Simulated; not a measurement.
# Lattice vibrations of BeSe along high-symmetry lines

BeSe in the cubic space group F4̄3m; a = 5.083 Å. The plot shows phonons computed with LDA by linear response on a 4 × 4 × 4 mesh of wavevectors (a plane-wave cutoff of 420 eV and 8 × 8 × 8 k-points), at the computed lattice constants. Acoustic and optical branches have colours of their own. The density of states is smoothed a little.

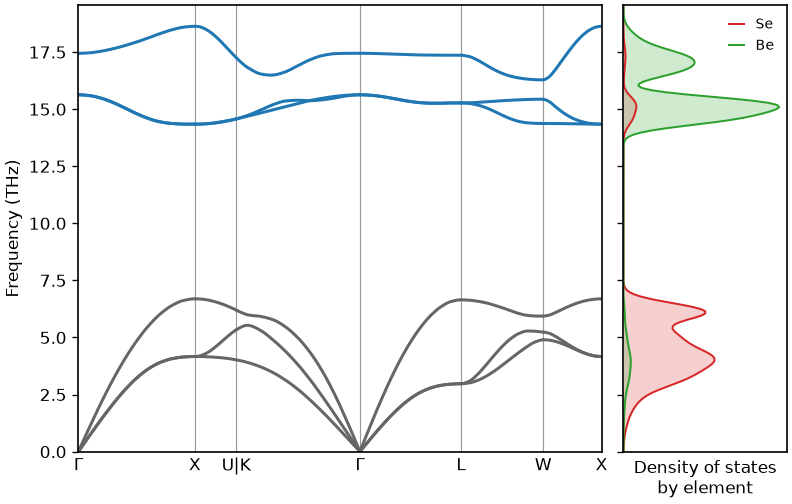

The primitive cell holds two atoms, which makes six branches: three acoustic ones and three optical ones. Between 6.69 and 14.35 THz there are no modes; this gap parts the acoustic from the optical branches. Under the gap Se carries about 95 % of the kinetic energy, over it Be carries about 95 %. Half of the modes lie below 6.69 THz, and the density of states is highest near 15.08 THz. Along Γ–X, for example, the two lowest branches coincide: they are the transverse acoustic pair, which reaches 4.17 THz at X. With these modes the heat capacity at 300 K is 78 % of the Dulong–Petit value. The zero-point energy comes to 63 meV per atom. Close to Γ the long-range electric field of the longitudinal optical vibrations matters: towards X the highest mode starts at 17.45 THz, while without that field no zone-centre mode would lie above 15.63 THz.

Run time: 2.2 min on 2 threads of Arm Neoverse V1, shared host (DFPT phonons, LDA, BeSe, 2 atoms, k-mesh 8×8×8, cutoff 420 eV, q-mesh 4×4×4).
